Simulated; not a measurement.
# P vacancy in CdP₂: how the atoms around it move

A P vacancy in CdP₂, a crystal with space group Pna2₁: charge state +1, in a supercell of 71 atoms. The atoms were relaxed with PBEsol.

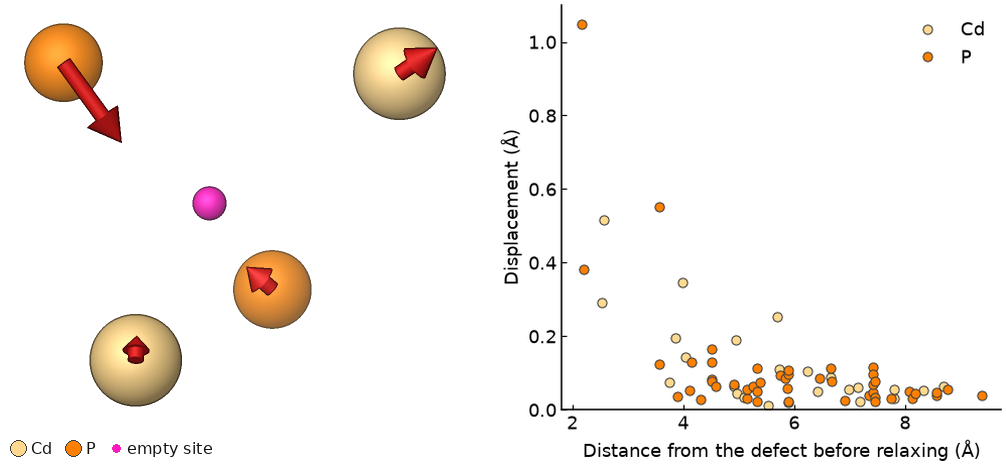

Left: the surroundings of the defect before relaxing, with arrows that show the displacements. Right: how far each atom moves.

The nearest neighbours of the empty site are two P. Their distance from it shrinks from 2.19 to 1.59 Å on average. The largest displacement is 1.05 Å; beyond 5.4 Å, half the shortest distance between a defect and its periodic image, no atom moves by more than 0.26 Å.

The run (relaxation of atoms, PBEsol, Cd24P47, 71 atoms, charge +1, k-mesh 1×1×1, cutoff 420 eV) took 5.1 min on 8 threads of Arm Neoverse V1, shared host.
